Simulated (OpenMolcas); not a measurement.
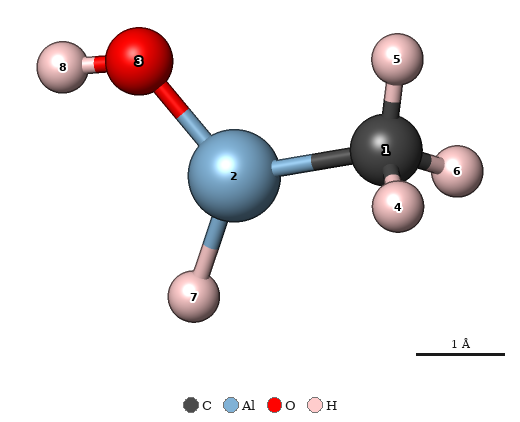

*The structure (ball-and-stick view, seen at a tilt; atoms are numbered from 1 in the order of the input). Sticks mark near contacts.*

Bond lengths as drawn: Al–C 1.94 Å, Al–H 1.59 Å, Al–O 1.70 Å, C–H 1.09 Å and H–O 0.96 Å.

## Single-point calculation of CH₅AlO (charge +1) (part 1 of 2)

The run: single-point calculation of CH₅AlO, charge +1, multiplicity 2. Method and program: revPBE/aug-cc-pVDZ, UKS (OpenMolcas 26.06).

The geometry is that of the parent species in another charge or spin state. The geometry comes from this level: PBE0-D4/def2-TZVP.

**Input file**
```
&gateway
 baslib=$CurrDir
 coord
 8
 angstrom
 C       -0.777900       0.982200      -0.070900
 Al       0.579700      -0.394200      -0.239900
 O        0.544600      -1.676400       0.876800
 H       -0.325100       1.954500       0.149300
 H       -1.491400       0.755400       0.724300
 H       -1.335700       1.105000      -1.004800
 H        1.716800      -0.394500      -1.350200
 H        1.181200      -2.389100       0.859500
 basis=aug-cc-pVDZ
 group=NoSym

&seward
 gridinput
 Grid=UltraFine
 End of Grid

&scf
 uhf
 charge=1
 spin=2
 ksdft=revPBE
 thresholds=1e-10 1e-07 1e-07 1e-05
 prorbitals=1 1
```

Hardware: 1 thread of Intel Xeon (Granite Rapids), 64 GiB of memory available, shared host.

Launched with:
```bash
export MOLCAS_MEM=1860
pymolcas calc.input > calc.log
```

**The program's output**
```
--- Start Module: gateway ---

                                              &GATEWAY

                       available to each process: 1.9 GB of memory, 1 thread

 Basis Set     1 Label: C.AUG-CC-PVDZ
 Basis set is read from library:.
 basistype.tbl is not found

 Basis Set     2 Label: AL.AUG-CC-PVDZ
 Basis set is read from library:.
 basistype.tbl is not found

 Basis Set     3 Label: O.AUG-CC-PVDZ
 Basis set is read from library:.
 basistype.tbl is not found

 Basis Set     4 Label: H.AUG-CC-PVDZ
 Basis set is read from library:.
 basistype.tbl is not found

++    Symmetry information:
      ---------------------

                    Character Table for C1

                             E
                    a        1  x, y, xy, Rz, z, xz, Ry, yz, Rx, I
--

++    Basis set information:
      ----------------------

      Basis set label: C.AUG-CC-PVDZ.........

      Electronic valence basis set:
      ------------------
      Associated Effective Charge   6.000000 au
      Associated Actual Charge      6.000000 au
      Nuclear Model: Point charge

      Shell  nPrim  nBasis  Cartesian Spherical Contaminant
         s      10       4        X
         p       5       3        X
         d       2       2                 X

      Basis set label: AL.AUG-CC-PVDZ.........

      Electronic valence basis set:
      ------------------
      Associated Effective Charge  13.000000 au
      Associated Actual Charge     13.000000 au
      Nuclear Model: Point charge

      Shell  nPrim  nBasis  Cartesian Spherical Contaminant
         s      13       5        X
         p       9       4        X
         d       2       2                 X

      Basis set label: O.AUG-CC-PVDZ.........

      Electronic valence basis set:
      ------------------
      Associated Effective Charge   8.000000 au
      Associated Actual Charge      8.000000 au
      Nuclear Model: Point charge

      Shell  nPrim  nBasis  Cartesian Spherical Contaminant
         s      10       4        X
         p       5       3        X
         d       2       2                 X

      Basis set label: H.AUG-CC-PVDZ.........

      Electronic valence basis set:
      ------------------
      Associated Effective Charge   1.000000 au
      Associated Actual Charge      1.000000 au
      Nuclear Model: Point charge

      Shell  nPrim  nBasis  Cartesian Spherical Contaminant
         s       5       3        X
         p       2       2        X
--

++    Molecular structure info:
      -------------------------

                    ************************************************
                    **** Cartesian Coordinates / bohr, angstrom ****
                    ************************************************

     Center  Label                x              y              z                     x              y              z
        1      C1              -1.470018       1.856089      -0.133982             -0.777900       0.982200      -0.070900
        2      AL2              1.095474      -0.744930      -0.453345              0.579700      -0.394200      -0.239900
        3      O3               1.029145      -3.167937       1.656912              0.544600      -1.676400       0.876800
        4      H4              -0.614350       3.693470       0.282136             -0.325100       1.954500       0.149300
        5      H5              -2.818338       1.427499       1.368729             -1.491400       0.755400       0.724300
        6      H6              -2.524107       2.088147      -1.898797             -1.335700       1.105000      -1.004800
        7      H7               3.244282      -0.745497      -2.551508              1.716800      -0.394500      -1.350200
        8      H8               2.232144      -4.514745       1.624220              1.181200      -2.389100       0.859500

                    ***************************************
                    *    InterNuclear Distances / bohr    *
                    ***************************************

               1 C1            2 AL2           3 O3            4 H4            5 H5            6 H6
    1 C1       0.000000
    2 AL2      3.667294        0.000000
    3 O3       5.890157        3.213806        0.000000
    4 H4       2.069128        4.812881        7.188184        0.000000
    5 H5       2.063927        4.832942        6.000350        3.342584        0.000000
    6 H6       2.068702        4.818405        7.272901        3.313714        3.346603        0.000000
    7 H7       5.902314        3.003275        5.337213        6.528630        7.539597        6.459867
    8 H8       7.575276        4.451943        1.806147        8.790819        7.802750        8.867455

               7 H7            8 H8
    7 H7       0.000000
    8 H8       5.715624        0.000000

                    *******************************************
                    *    InterNuclear Distances / angstrom    *
                    *******************************************

               1 C1            2 AL2           3 O3            4 H4            5 H5            6 H6
    1 C1       0.000000
    2 AL2      1.940648        0.000000
    3 O3       3.116937        1.700673        0.000000
    4 H4       1.094935        2.546867        3.803823        0.000000
    5 H5       1.092183        2.557483        3.175249        1.768819        0.000000
    6 H6       1.094710        2.549790        3.848653        1.753542        1.770946        0.000000
    7 H7       3.123370        1.589265        2.824332        3.454802        3.989783        3.418414
    8 H8       4.008663        2.355867        0.955772        4.651901        4.129037        4.692455

               7 H7            8 H8
    7 H7       0.000000
    8 H8       3.024578        0.000000

                    **************************************
                    *    Valence Bond Angles / degree    *
                    **************************************
                          Atom centers                 Phi
                      4 H4       1 C1       5 H5       107.95
                      4 H4       1 C1       6 H6       106.42
                      5 H5       1 C1       6 H6       108.15
--

            Nuclear Potential Energy             98.97651957 au

--- Stop Module: gateway /rc=_RC_ALL_IS_WELL_ ---

--- Start Module: seward ---

                                              &SEWARD

                       available to each process: 1.9 GB of memory, 1 thread

               SEWARD will generate:
                  Multipole Moment integrals up to order  2
                  Kinetic Energy integrals
                  Nuclear Attraction integrals (point charge)
                  One-Electron Hamiltonian integrals
                  Velocity integrals
                  Orbital angular momentum around (  0.4648  -0.7753   0.1913 )
                  Velocity quadrupole around (  0.4648  -0.7753   0.1913 )
                  Two-Electron Repulsion integrals

                   Integrals are discarded if absolute value <: 1.00E-14
                   Integral cutoff threshold is set to       <: 1.00E-16

            Nuclear Potential Energy             98.97651957 au

      Basis set specifications :
      Symmetry species         a
      Basis functions          118

--- Stop Module: seward /rc=_RC_ALL_IS_WELL_ ---
--- Module seward spent 5 seconds ---

--- Start Module: scf ---

                                                &SCF

                       available to each process: 1.9 GB of memory, 1 thread

++    Input section:
      --------------

      Header of the integral files:

      Cartesian coordinates in angstrom:
      -----------------------------------------------------
      No.  Label        X            Y            Z
      -----------------------------------------------------
       1   C1        -0.77790000   0.98220000  -0.07090000
       2   AL2        0.57970000  -0.39420000  -0.23990000
       3   O3         0.54460000  -1.67640000   0.87680000
       4   H4        -0.32510000   1.95450000   0.14930000
       5   H5        -1.49140000   0.75540000   0.72430000
       6   H6        -1.33570000   1.10500000  -1.00480000
       7   H7         1.71680000  -0.39450000  -1.35020000
       8   H8         1.18120000  -2.38910000   0.85950000
      -----------------------------------------------------
      Nuclear repulsion energy =   98.97651957
--

++    Orbital specifications:
      -----------------------

      Symmetry species               1
                                     a
      Frozen orbitals                0
      Start temperature = 0.500
      End temperature   = 0.010
      Temperature Factor= 0.460
      Deleted orbitals               0
      Total number of orbitals     118
      Number of basis functions    118
--

      Molecular charge                           1.000

      Numerical integration parameters
      --------------------------------
      Radial quadrature type:                         MHL
      Size of radial grid:                            99
      Lebedev angular grid:                           41
      Angular grid pruned with the crowding factor:  1.00E+10
                                 and fading factor:  1.00E+01
      Screening threshold for integral computation:   1.00E-11
      Radial quadrature accuracy:                     1.00E-25
      Maximum batch size:                             128
      AO values are stored on disk
      The same grid will be used for all iterations.

      DFT functional specifications
      -----------------------------
      Using Libxc version: 6.2.2
      Please cite the following reference:
      S. Lehtola, C. Steigemann, M. J.T. Oliveira, and M. A.L. Marques.,  SoftwareX 7, 1–5 (2018) doi:10.1016/j.softx.2017.11.002

      * Revised PBE from Zhang & Yang
        - Y. Zhang and W. Yang.,  Phys. Rev. Lett. 80, 890 (1998) doi:10.1103/PhysRevLett.80.890
      * Perdew, Burke & Ernzerhof
        - J. P. Perdew, K. Burke, and M. Ernzerhof.,  Phys. Rev. Lett. 77, 3865 (1996) doi:10.1103/PhysRevLett.77.3865
        - J. P. Perdew, K. Burke, and M. Ernzerhof.,  Phys. Rev. Lett. 78, 1396 (1997) doi:10.1103/PhysRevLett.78.1396

++    Optimization specifications:
      ----------------------------

      SCF Algorithm: Conventional USCF
      D(i)-D(i-1) density differences are used
      Number of density matrices in core                 5
      Maximum number of NDDO SCF iterations            400
      Maximum number of HF SCF iterations              400
      Threshold for SCF energy change             1.00E-10
      Threshold for density matrix                1.00E-07
      Threshold for Fock matrix                   1.00E-07
      Threshold for linear dependence             1.00E-09
      Threshold at which DIIS is turned on        1.50E-01
      Maximum depth in the DIIS procedure                5
      Maximum depth in the BFGS Hessian update          30
      Threshold at which QNR/C2DIIS is turned on  7.50E-02
      Threshold for Norm(delta) (QNR/C2DIIS)      1.00E-05
      All orbitals punched on: UHFORB
--

      Input vectors read from INPORB
      Orbital file label: *Guess orbitals

++ Convergence information
                               UHF REVPBE     iterations: Energy and convergence statistics

Iter     Tot. REVPBE     One-elec.       Two-elec.     Energy      Max Dij or  Max Fij      DNorm      TNorm      AccCon     Time
         Energy          Energy          Energy        Change      Delta Norm                                                in Sec.
   1  -354.491497349  -706.046308248   252.578291332   0.00E+00    2.16E-01*   5.38E-01*    1.19E+01   1.53E+02   None         5.
   2  -352.454032329  -706.538742971   255.108191077   2.04E+00*   1.46E-01*   1.32E-01*    1.43E+02   1.51E+02   EDIIS        4.
   3  -357.410896157  -722.133582101   265.746166377  -4.96E+00*   5.59E-01*   1.51E-01*    2.82E+01   1.57E+02   EDIIS        4.
   4  -353.996157442  -698.061587331   245.088910323   3.41E+00*   2.47E-01*   1.07E-01*    7.70E+00   1.51E+02   EDIIS        5.
   5  -358.098430407  -714.431541359   257.356591386  -4.10E+00*   4.18E-01*   2.20E-01*    8.46E+00   1.55E+02   EDIIS        4.
   6  -357.613400457  -724.686024951   268.096104928   4.85E-01*   3.69E-01*   7.23E-02*    5.97E+00   1.58E+02   EDIIS        5.
   7  -358.285816184  -718.001507344   260.739171594  -6.72E-01*   3.90E-01*   8.94E-02*    2.49E+00   1.56E+02   EDIIS        5.
   8  -358.126081988  -719.746269538   262.643667983   1.60E-01*   4.38E-01*   5.66E-02*    3.37E+00   1.56E+02   EDIIS        4.
   9  -358.316090889  -716.929000426   259.636389971  -1.90E-01*   2.87E-01*   3.53E-02*    2.20E+00   1.55E+02   EDIIS        4.
  10  -358.333042452  -719.714110158   262.404548141  -1.70E-02*   2.95E-01*   2.26E-02*    1.54E+00   1.56E+02   EDIIS        5.
  11  -358.370202472  -717.722329367   260.375607330  -3.72E-02*   5.76E-01*   1.51E-02*    9.90E-01   1.56E+02   EDIIS        4.
  12  -358.350461933  -718.385063921   261.058082423   1.97E-02*   1.69E-01*   8.48E-03*    1.29E+00   1.56E+02   EDIIS        4.
  13  -358.370074550  -718.522024137   261.175430021  -1.96E-02*   2.56E-01*   1.17E-02*    5.04E-01   1.56E+02   EDIIS        4.
  14  -358.370407895  -717.974141925   260.627214464  -3.33E-04*   2.65E-02*   4.62E-03*    5.72E-01   1.56E+02   EDIIS        4.

       Fermi aufbau procedure completed!
      nOcc(alpha)=   16
      nOcc(beta) =   15
```
